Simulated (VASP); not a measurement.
# A first-principles U for FeSe2 (Ferroselite), part 3 of 4

Aim: the Hubbard U of FeSe2 (Ferroselite) from the response of a shell to a shift of its potential. The start is a cell from a database of measured crystal structures.

VASP 6.6.1, plane waves and PAW; the level of theory is named at each step.

So far. Step 4 (Shifted potential, relaxed density, alpha -0.2): Energy at zero smearing: -70.61578 eV. Step 5 (Shifted potential, frozen density, alpha -0.1): Energy at zero smearing: -71.26619 eV.

The database entry behind the starting cell differs from later determinations by our own check (old inner coordinates), so it need not match the best structure at ambient conditions.

### 6. Shifted potential, relaxed density, alpha -0.1

Level of this step: PBEsol, with a shift of one shell's potential, spin-polarised from an antiferromagnetic start; plane waves and PAW (Fe, Fe, Se) (VASP).

INCAR

```
SYSTEM = FeSe2
PREC = Accurate
ENCUT = 350
EDIFF = 1E-06
NELM = 150
ISMEAR = 0
SIGMA = 0.05
LREAL = .FALSE.
ALGO = Normal
GGA = PS
NBANDS = 56
ISPIN = 2
MAGMOM = 3 -3 3 -3 0 0 0 0 0 0 0 0
LASPH = .TRUE.
LMAXMIX = 4
LORBIT = 11
LWAVE = .FALSE.
LCHARG = .FALSE.
KPAR = 2
NCORE = 2
AMIX = 0.2
BMIX = 1E-04
AMIX_MAG = 0.8
BMIX_MAG = 1E-04
LDAU = .TRUE.
LDAUTYPE = 3
LDAUL = 2 -1 -1
LDAUU = -0.1 0 0
LDAUJ = -0.1 0 0
```

POSCAR

```
FeSe2
1.0
    4.8002000000      0.0000000000      0.0000000000
    0.0000000000     11.5646000000      0.0000000000
    0.0000000000      0.0000000000      3.5834000000
Fe Fe Se
1 3 8
Direct
    0.5000000000      0.2500000000      0.5000000000
    0.5000000000      0.7500000000      0.5000000000
    0.0000000000      0.0000000000      0.0000000000
    0.0000000000      0.5000000000      0.0000000000
    0.2873000000      0.4350500000      0.5000000000
    0.2873000000      0.9350500000      0.5000000000
    0.7127000000      0.0649500000      0.5000000000
    0.7127000000      0.5649500000      0.5000000000
    0.7873000000      0.3149500000      0.0000000000
    0.7873000000      0.8149500000      0.0000000000
    0.2127000000      0.1850500000      0.0000000000
    0.2127000000      0.6850500000      0.0000000000
```

KPOINTS

```
Automatic mesh
0
Gamma
3 2 4
0 0 0
```

Potentials, in the order of the species: Fe, Fe and Se (PBE family, release 64).

Command:

```bash
$ mpirun -np 4 vasp_std
```

Log:

```text
[... set-up lines as in an earlier step ...]
 entering main loop
       N       E                     dE             d eps       ncg     rms          rms(c)
DAV:   1    -0.712663602262E+02   -0.71266E+02   -0.49668E-03  4112   0.899E-01    0.675E-01
DAV:   2    -0.713012519586E+02   -0.34892E-01   -0.46282E-02  4056   0.497E+00    0.211E+00
DAV:   3    -0.712625094777E+02    0.38742E-01   -0.25158E-02  4344   0.408E+00    0.180E-01
DAV:   4    -0.712624741957E+02    0.35282E-04   -0.23588E-03  3584   0.387E-01    0.978E-02
DAV:   5    -0.712624774167E+02   -0.32210E-05   -0.22396E-04  3872   0.195E-01    0.789E-02
DAV:   6    -0.712624621628E+02    0.15254E-04   -0.36537E-05  3824   0.137E-01    0.525E-02
DAV:   7    -0.712624536971E+02    0.84657E-05   -0.39921E-05  3336   0.110E-01    0.179E-02
DAV:   8    -0.712624589130E+02   -0.52159E-05   -0.14294E-05  3832   0.838E-02    0.268E-02
DAV:   9    -0.712624525376E+02    0.63754E-05   -0.46697E-06  3192   0.600E-02    0.629E-03
DAV:  10    -0.712624523977E+02    0.13988E-06   -0.11766E-06  1680   0.683E-03
   1 F= -.71262452E+02 E0= -.71262448E+02  d E =-.974660E-05  mag=     0.0000
```

Run time: 28 s. Hardware: 4 MPI ranks of Intel Xeon 6975P-C (Granite Rapids), shared host; peak memory 0.85 GiB; 96 s of CPU time.

From OUTCAR (step 6):

```text
   NELECT =      80.0000    total number of electrons

 E-fermi :   6.1241

 spin component 1
 k-point     1 :       0.0000    0.0000    0.0000
  band No.  band energies     occupation
    ...
     36       5.1402      1.00000
     37       5.1676      1.00000
     38       5.4868      1.00000
     39       5.5968      1.00000
     40       5.6025      1.00000
     41       6.6737      0.00000
     42       6.6768      0.00000
     43       6.7808      0.00000
     44       7.1510      0.00000
     45       8.0965      0.00000
    ...

 k-point     2 :       0.3333    0.0000    0.0000
  band No.  band energies     occupation
    ...
     36       5.2105      1.00000
     37       5.3321      1.00000
     38       5.3410      1.00000
     39       5.3465      1.00000
     40       5.9999      0.99978
     41       6.8954      0.00000
     42       6.8980      0.00000
     43       7.2527      0.00000
     44       7.2605      0.00000
     45       7.6881      0.00000
    ...

  Total       -6.4229388     -6.9465020     -6.3660289     -0.0037289      0.0000000      0.0000000
  in kB      -51.7319835    -55.9488947    -51.2736167     -0.0300336      0.0000000      0.0000000
  external PRESSURE =     -52.9848316 kB  Pullay stress =       0.0000000 kB

 POSITION                                       TOTAL-FORCE (eV/Angst)
 -----------------------------------------------------------------------------------
      2.40010      2.89115      1.79170        -0.000021     -0.000118      0.000000
      2.40010      8.67345      1.79170         0.000016      0.000094      0.000000
      0.00000      0.00000      0.00000        -0.000414     -0.001564      0.000000
      0.00000      5.78230      0.00000         0.000407      0.001577      0.000000
      1.37910      5.03118      1.79170        -0.377723     -0.145730      0.000000
      1.37910     10.81348      1.79170        -0.369622     -0.165674      0.000000
      3.42110      0.75112      1.79170         0.377774      0.145591      0.000000
      3.42110      6.53342      1.79170         0.369589      0.165852      0.000000
      3.77920      3.64227      0.00000        -0.350996      0.179664      0.000000
      3.77920      9.42457      0.00000        -0.367868      0.164469      0.000000
      1.02100      2.14003      0.00000         0.350981     -0.180099      0.000000
      1.02100      7.92233      0.00000         0.367876     -0.164062      0.000000
 -----------------------------------------------------------------------------------
    total drift:                                0.000030     -0.000066      0.000000

  FREE ENERGIE OF THE ION-ELECTRON SYSTEM (eV)
  ---------------------------------------------------
  free  energy   TOTEN  =       -71.2624523977 eV

  energy  without entropy=      -71.2624426511  energy(sigma->0) =      -71.26244752

 magnetization (x)
# of ion       s       p       d       tot
------------------------------------------
    1       -0.000  -0.000  -0.000  -0.000
    2       -0.000   0.000   0.000   0.000
    3        0.000   0.000  -0.000  -0.000
    4       -0.000  -0.000   0.000   0.000
    5        0.000  -0.000  -0.000  -0.000
    6       -0.000   0.000   0.000  -0.000
    7        0.000   0.000   0.000   0.000
    8        0.000  -0.000  -0.000  -0.000
    9        0.000   0.000   0.000   0.000
   10        0.000  -0.000  -0.000  -0.000
   11        0.000   0.000   0.000   0.000
   12        0.000  -0.000  -0.000  -0.000
--------------------------------------------------
tot          0.000   0.000   0.000   0.000

[... 9 parts as in an earlier step ...]

[... 8 further parts left out ...]
```

This step gave:

| Property | Result |
| --- | --- |
| electronic cycles | 10 |
| free energy (TOTEN) | -71.2625 eV |
| Fermi energy | 6.124 eV |
| gap on the k-mesh | 0.2475 eV |
| least direct gap on the k-mesh | 0.7600 eV |

Force by atom:

```csv
atom,x (eV/Å),y (eV/Å),z (eV/Å),size
Fe1,0.000,0.000,0.000,0.000
Fe2,0.000,0.000,0.000,0.000
Fe3,0.000,-0.002,0.000,0.002
Fe4,0.000,0.002,0.000,0.002
Se5,-0.378,-0.146,0.000,0.405
Se6,-0.370,-0.166,0.000,0.405
Se7,0.378,0.146,0.000,0.405
Se8,0.370,0.166,0.000,0.405
Se9,-0.351,0.180,0.000,0.394
Se10,-0.368,0.164,0.000,0.403
Se11,0.351,-0.180,0.000,0.394
Se12,0.368,-0.164,0.000,0.403
```

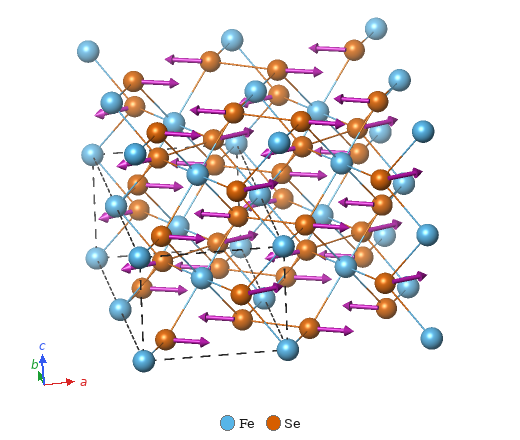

Force as arrows, the longest 0.405 eV/Å. 2×1×2 cells are drawn. Some periodic images of atoms are drawn too.

Energy at zero smearing: -71.26245 eV.

### 7. Shifted potential, frozen density, alpha 0.1

Edit INCAR of step 6 so:

```diff
@@ -27,3 +27,4 @@
 LDAUL = 2 -1 -1
-LDAUU = -0.1 0 0
-LDAUJ = -0.1 0 0
+LDAUU = 0.1 0 0
+LDAUJ = 0.1 0 0
+ICHARG = 11
```

POSCAR is that of step 6.

KPOINTS is that of step 6.

The WAVECAR or CHGCAR of an earlier step is read.

Command:

```bash
$ mpirun -np 4 vasp_std
```

Log:

```text
[... set-up lines as in an earlier step ...]
 entering main loop
       N       E                     dE             d eps       ncg     rms          rms(c)
DAV:   1    -0.725650347253E+02   -0.72565E+02   -0.47761E-03  4128   0.864E-01
DAV:   2    -0.725651390998E+02   -0.10437E-03   -0.10437E-03  2880   0.170E-01
DAV:   3    -0.725651396852E+02   -0.58536E-06   -0.58581E-06  3128   0.998E-03
   1 F= -.72565140E+02 E0= -.72565127E+02  d E =-.246643E-04  mag=    -0.0000
```

Elapsed: 10 s, on 4 MPI ranks; peak memory 0.82 GiB.

Parts of OUTCAR (step 7):

```text
  Total       -4.4656095     -5.1351581     -4.5999375      0.0588536      0.0000000      0.0000000
  in kB      -35.9671550    -41.3598701    -37.0490669      0.4740223      0.0000000      0.0000000
  external PRESSURE =     -38.1253640 kB  Pullay stress =       0.0000000 kB

 POSITION                                       TOTAL-FORCE (eV/Angst)
 -----------------------------------------------------------------------------------
      2.40010      2.89115      1.79170        -0.000038      0.000099      0.000000
      2.40010      8.67345      1.79170         0.000032     -0.000085      0.000000
      0.00000      0.00000      0.00000         0.013161      0.027733      0.000000
      0.00000      5.78230      0.00000        -0.013165     -0.027744      0.000000
      1.37910      5.03118      1.79170        -0.341530     -0.181057      0.000000
      1.37910     10.81348      1.79170        -0.363373     -0.166691      0.000000
      3.42110      0.75112      1.79170         0.341515      0.181022      0.000000
      3.42110      6.53342      1.79170         0.363398      0.166733      0.000000
      3.77920      3.64227      0.00000        -0.383599      0.138554      0.000000
      3.77920      9.42457      0.00000        -0.369341      0.158048      0.000000
      1.02100      2.14003      0.00000         0.383630     -0.138610      0.000000
      1.02100      7.92233      0.00000         0.369311     -0.158002      0.000000
 -----------------------------------------------------------------------------------
    total drift:                               -0.000017      0.000016      0.000000

  FREE ENERGIE OF THE ION-ELECTRON SYSTEM (eV)
  ---------------------------------------------------
  free  energy   TOTEN  =       -72.5651396852 eV

  energy  without entropy=      -72.5651150209  energy(sigma->0) =      -72.56512735

 magnetization (x)
# of ion       s       p       d       tot
------------------------------------------
    1        0.000  -0.000   0.000   0.000
    2       -0.000  -0.000   0.000  -0.000
    3        0.000   0.000   0.000   0.000
    4       -0.000   0.000  -0.000  -0.000
    5        0.000   0.000   0.000   0.000
    6       -0.000  -0.000  -0.000  -0.000
    7       -0.000  -0.000  -0.000  -0.000
    8        0.000   0.000   0.000   0.000
    9       -0.000  -0.000  -0.000  -0.000
   10        0.000   0.000  -0.000   0.000
   11       -0.000  -0.000  -0.000  -0.000
   12        0.000   0.000   0.000   0.000
--------------------------------------------------
tot         -0.000  -0.000   0.000   0.000

[... 2 parts as in an earlier step ...]

[... 1 further part left out ...]
[key lines of the parts left out:]
E-fermi :   6.1020
```

Energy at zero smearing: -72.56513 eV.

### 8. Shifted potential, relaxed density, alpha 0.1

Edit INCAR of step 7 so:

```diff
@@ -29,2 +29 @@
 LDAUJ = 0.1 0 0
-ICHARG = 11
```

POSCAR is that of step 7.

KPOINTS is that of step 7.

Command:

```bash
$ mpirun -np 4 vasp_std
```

Log:

```text
[... set-up lines as in an earlier step ...]
 entering main loop
       N       E                     dE             d eps       ncg     rms          rms(c)
DAV:   1    -0.725647980599E+02   -0.72565E+02   -0.46366E-03  4144   0.840E-01    0.624E-01
DAV:   2    -0.725948931066E+02   -0.30095E-01   -0.40356E-02  4128   0.475E+00    0.199E+00
DAV:   3    -0.725614930600E+02    0.33400E-01   -0.20498E-02  4344   0.361E+00    0.157E-01
DAV:   4    -0.725614859914E+02    0.70686E-05   -0.16987E-03  3584   0.349E-01    0.102E-01
[...]
DAV:   8    -0.725614477034E+02   -0.21954E-05   -0.10258E-05  3768   0.533E-02    0.173E-02
DAV:   9    -0.725614454105E+02    0.22929E-05   -0.31661E-06  2808   0.390E-02    0.759E-03
DAV:  10    -0.725614451883E+02    0.22220E-06   -0.11679E-06  1560   0.844E-03
   1 F= -.72561445E+02 E0= -.72561439E+02  d E =-.133502E-04  mag=     0.0000
```

The job ended after 26 s (4 MPI ranks; peak memory 0.84 GiB).

From OUTCAR (step 8):

```text
  Total       -6.6347843     -7.1738994     -6.5988743      0.0036847      0.0000000      0.0000000
  in kB      -53.4382411    -57.7804108    -53.1490125      0.0296772      0.0000000      0.0000000
  external PRESSURE =     -54.7892215 kB  Pullay stress =       0.0000000 kB

 POSITION                                       TOTAL-FORCE (eV/Angst)
 -----------------------------------------------------------------------------------
      2.40010      2.89115      1.79170         0.000017      0.000138      0.000000
      2.40010      8.67345      1.79170        -0.000007     -0.000117      0.000000
      0.00000      0.00000      0.00000         0.000518      0.001695      0.000000
      0.00000      5.78230      0.00000        -0.000512     -0.001728      0.000000
      1.37910      5.03118      1.79170        -0.357876     -0.182732      0.000000
      1.37910     10.81348      1.79170        -0.366106     -0.162934      0.000000
      3.42110      0.75112      1.79170         0.357820      0.182876      0.000000
      3.42110      6.53342      1.79170         0.366139      0.162742      0.000000
      3.77920      3.64227      0.00000        -0.384857      0.148904      0.000000
      3.77920      9.42457      0.00000        -0.367871      0.163950      0.000000
      1.02100      2.14003      0.00000         0.384895     -0.148379      0.000000
      1.02100      7.92233      0.00000         0.367842     -0.164415      0.000000
 -----------------------------------------------------------------------------------
    total drift:                               -0.000028      0.000138     -0.000000

  FREE ENERGIE OF THE ION-ELECTRON SYSTEM (eV)
  ---------------------------------------------------
  free  energy   TOTEN  =       -72.5614451883 eV

  energy  without entropy=      -72.5614318381  energy(sigma->0) =      -72.56143851

 magnetization (x)
# of ion       s       p       d       tot
------------------------------------------
    1       -0.000  -0.000  -0.000  -0.000
    2        0.000   0.000   0.000   0.000
    3       -0.000  -0.000  -0.000  -0.000
    4        0.000   0.000   0.000   0.000
    5       -0.000  -0.000  -0.000  -0.000
    6       -0.000   0.000   0.000   0.000
    7       -0.000   0.000   0.000   0.000
    8        0.000  -0.000  -0.000  -0.000
    9        0.000   0.000   0.000   0.000
   10        0.000  -0.000  -0.000  -0.000
   11        0.000   0.000   0.000   0.000
   12       -0.000  -0.000  -0.000  -0.000
--------------------------------------------------
tot         -0.000  -0.000   0.000   0.000

[... 2 parts as in an earlier step ...]

[... 1 further part left out ...]
[key lines of the parts left out:]
E-fermi :   6.1141
```

Energy at zero smearing: -72.56144 eV.

The run ends at a pressure of -5.48 GPa, with forces up to 0.41 eV/Å.

### 9. Shifted potential, frozen density, alpha 0.2

Edit INCAR of step 8 so:

```diff
@@ -27,3 +27,4 @@
 LDAUL = 2 -1 -1
-LDAUU = 0.1 0 0
-LDAUJ = 0.1 0 0
+LDAUU = 0.2 0 0
+LDAUJ = 0.2 0 0
+ICHARG = 11
```

POSCAR is that of step 8.

KPOINTS is that of step 8.

The WAVECAR or CHGCAR of an earlier step is read.

Command:

```bash
$ mpirun -np 4 vasp_std
```

Log:

```text
[... set-up lines as in an earlier step ...]
 entering main loop
       N       E                     dE             d eps       ncg     rms          rms(c)
DAV:   1    -0.732280078213E+02   -0.73228E+02   -0.19151E-02  4128   0.173E+00
DAV:   2    -0.732284272003E+02   -0.41938E-03   -0.41938E-03  2896   0.336E-01
DAV:   3    -0.732284295238E+02   -0.23235E-05   -0.23241E-05  3192   0.199E-02
DAV:   4    -0.732284295767E+02   -0.52839E-07   -0.52643E-07  1912   0.319E-03
   1 F= -.73228430E+02 E0= -.73228395E+02  d E =-.683826E-04  mag=    -0.0000
```

It took 9.6 s on 4 MPI ranks; peak memory 0.82 GiB; 36 s of CPU time.

OUTCAR, selected parts (step 9):

```text
  Total       -2.3197226     -3.1607114     -2.6234995      0.1127497      0.0000000      0.0000000
  in kB      -18.6836361    -25.4571741    -21.1303328      0.9081150      0.0000000      0.0000000
  external PRESSURE =     -21.7570477 kB  Pullay stress =       0.0000000 kB

 POSITION                                       TOTAL-FORCE (eV/Angst)
 -----------------------------------------------------------------------------------
      2.40010      2.89115      1.79170        -0.000039      0.000102      0.000000
      2.40010      8.67345      1.79170         0.000031     -0.000086      0.000000
      0.00000      0.00000      0.00000         0.026088      0.054965      0.000000
      0.00000      5.78230      0.00000        -0.026093     -0.054977      0.000000
      1.37910      5.03118      1.79170        -0.316522     -0.197409      0.000000
      1.37910     10.81348      1.79170        -0.359128     -0.169967      0.000000
      3.42110      0.75112      1.79170         0.316505      0.197373      0.000000
      3.42110      6.53342      1.79170         0.359153      0.170007      0.000000
      3.77920      3.64227      0.00000        -0.399064      0.114994      0.000000
      3.77920      9.42457      0.00000        -0.370847      0.152013      0.000000
      1.02100      2.14003      0.00000         0.399097     -0.115049      0.000000
      1.02100      7.92233      0.00000         0.370818     -0.151965      0.000000
 -----------------------------------------------------------------------------------
    total drift:                               -0.000015      0.000012      0.000000

  FREE ENERGIE OF THE ION-ELECTRON SYSTEM (eV)
  ---------------------------------------------------
  free  energy   TOTEN  =       -73.2284295767 eV

  energy  without entropy=      -73.2283611941  energy(sigma->0) =      -73.22839539

[... 3 parts as in an earlier step ...]

[... 1 further part left out ...]
[key lines of the parts left out:]
E-fermi :   6.0826
```

Energy at zero smearing: -73.22840 eV.

(Continued in part 4 of 4.)

[Lines on the potential files, build, host, timing and source positions are cut from VASP's logs without a mark.]

[Logs are printed without paths, hosts, clocks, repeated set-up lines and the standing remarks that a program may print on its own settings, such as how far it seeks lower states.]

[Hosts, paths, dates, database ids (printed as entryN), source tags and the programs' standing remarks are cut or masked in the printed files.]

[Runs that stopped without an error message from VASP are left out.]

[In band tables of VASP the shares of atoms and orbitals are scaled to a sum of 1 inside the atoms' spheres.]
